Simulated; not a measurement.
# CoCl2: a trial structure relaxed

Where does CoCl2 go from the start given, structure listed in a database for this formula (R-3m, No. 166)?

Method: DFT PBE, scalar-relativistic, plane waves, PAW.

### Step 1. The starting structure

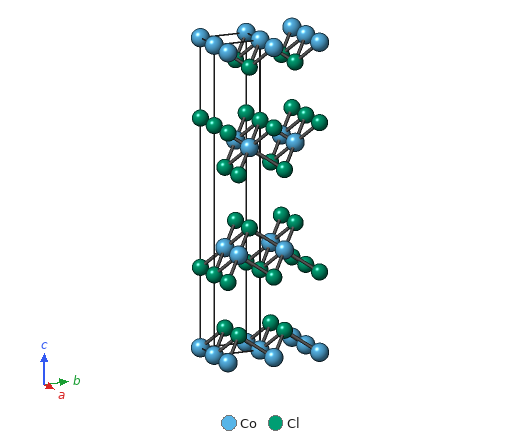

Start, viewed slightly off an axis; cobalt blue, chlorine teal. 2×2×1 cells are drawn. Atoms on the faces are drawn again on the opposite ones. The cell drawn here is the conventional one.

As a file:

```xyz
3
Lattice="1.7740 1.0242 5.9251 -1.7740 1.0242 5.9251 0.0000 -2.0484 5.9251" Properties=species:S:1:pos:R:3 pbc="T T T"
Co    0.0000    0.0000    0.0000
Cl    0.0000    0.0000   13.1682
Cl    0.0000    0.0000    4.6070
```

### Step 2. Probe: one point at the start

Contents of input.yaml:

```yaml
crystal:
  lattice:
    - [1.7739529591, 1.0241922184, 5.9250949398]
    - [-1.7739529591, 1.0241922184, 5.9250949398]
    - [0.0, -2.0483844369, 5.9250949398]
  atoms:
    - { symbol: Co, position: [0.0, 0.0, 0.0], spin: 3.0 }
    - { symbol: Cl, position: [0.74081789, 0.74081789, 0.74081789] }
    - { symbol: Cl, position: [0.25918211, 0.25918211, 0.25918211] }
basis:
  ecutwfc: 420
kpoints:
  mp_grid: { grid: [6, 6, 6] }
hamiltonian:
  xc: pbe
scf:
  occupations: { method: gaussian, width: 0.1 }
  lower_state_search: "off"
output:
  forces: true
  stress: true
  eigenvalues: true
  populations: true
magnetization:
  spin_polarized: true
```

Started as:

```
$ dft run input.yaml --threads 1 --pin off --max-ram 2560MiB --backend cpu --events-out ev --progress --plain --runs-dir out
```

The program printed, shortened:

```text
[...]
SCF converged after 15 iterations
an eigenvalue changed by more than its tolerance at an iteration that met the thresholds in force, so the SCF went on 1 time: the last check found none over its tolerance
Magnetization: 3.0000 μB (17.0000 up, 14.0000 down)
Absolute magnetization: 3.0284 μB (∫|ρ↑−ρ↓|, with the PAW one-centre terms)
Spin contamination: 0.0056 ħ² per cell (⟨S²⟩ above its minimum at these occupations)
Per-site moments (μB) at R_I (Å): [(2.5070190721097156, 1.004770632147931), (0.17608346487851453, 1.004770632147931), (0.1760834648785148, 1.004770632147931)]
Free energy (F): -7286.862115 eV
[...]
E sigma→0 (E₀):  -7286.862023 eV
[...]
  atom   3  Cl     0.00000000    -0.00000000     0.00475882
[...]
--- Stress (GPa, compression-positive) ---
        0.413576       0.000000       0.000000
        0.000000       0.413576      -0.000000
        0.000000      -0.000000       0.967562
  P = ⅓ Tr σ = 0.5982 GPa (5.982 kbar)
--- Band table (eV; the first three rows and the last of 64) ---
  k-point 0 ↑: bands = ["-91.4418", "-55.2035", "-54.4688", "-54.4688", "-10.8726", "-9.8986", "-0.5038", "0.5957", "0.5957", "2.3875", "2.9591", "2.9591", "3.0502", "3.0502", "3.2066", "4.6817", "4.6817", "9.0480", "10.5834", "13.6237", "13.6237"]
[...]
--- Löwdin populations: 3 sites ---
  site symbol       q [e]    m [muB]
     0     Co     15.9982     2.5099
     1     Cl      7.4156     0.2468
     2     Cl      7.4156     0.2468
  spilling = 0.005503 (of n_electrons = 31.000000)
```

Run time: 10 s. Hardware: 1 thread of Arm Neoverse V1, shared host; peak memory 0.36 GiB.

Per atom:

| atom | moment in the atom's sphere (μB) | Löwdin electrons |
| --- | --- | --- |
| Co1 | 2.51 | 16.00 |
| Cl2 | 0.18 | 7.42 |
| Cl3 | 0.18 | 7.42 |

The Löwdin counts miss 0.17 of the 31 electrons, which the atomic orbitals do not span, so they are no charges.

Read-out: pressure 0.6 GPa, largest force 0.00 eV/Å, gap on this mesh 0.38 eV. The gap decides the next run's mesh: 12×12×12 points and a smearing of 0.02 eV.

(Continued in part 2 of 3.)
